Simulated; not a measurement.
# GdTlSe₂: which moments are parallel?

GdTlSe₂ (space group R3̄m, No. 166). Collinear spins, LDA+U. Red arrows stand for moments up, blue ones for moments down; the arrows' direction in space is only a way to draw them. Other atoms are drawn small. Thin lines mark a cell that repeats in the calculation.

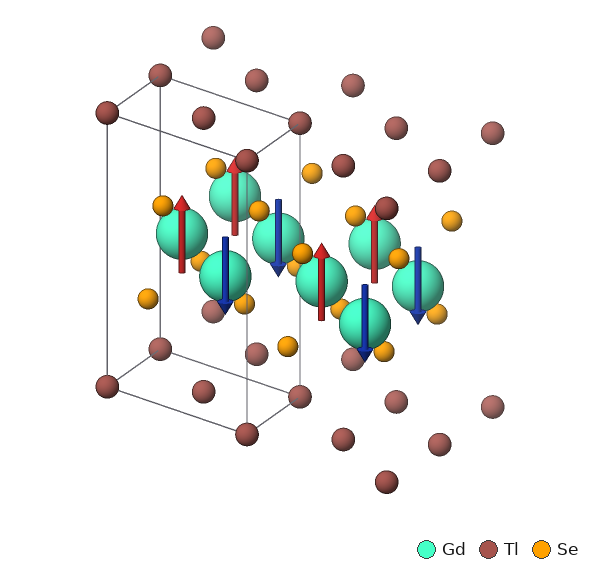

The Gd atoms carry 7.01 μB each, as the program attributes them to the atoms. Counted once each, as many moments point up as down, so the order is antiferromagnetic; the picture shows some atoms more than once. Seen from any one Gd atom, of the 6 Gd at 4.22 Å, 2 are parallel and 4 antiparallel. Whether this order is the lowest in energy takes runs of other orders to tell.

Cost of the run (SCF and magnetic anisotropy, from a saved state, LDA+U, spin-polarised, GdTlSe2, 8 atoms, k-mesh 8×8×4, cutoff 420 eV): 5 min of wall time on 4 threads of Intel Xeon Platinum 8259CL at 2.50GHz (Skylake/Cascade Lake), shared host. The earlier runs whose files it reads are not counted.
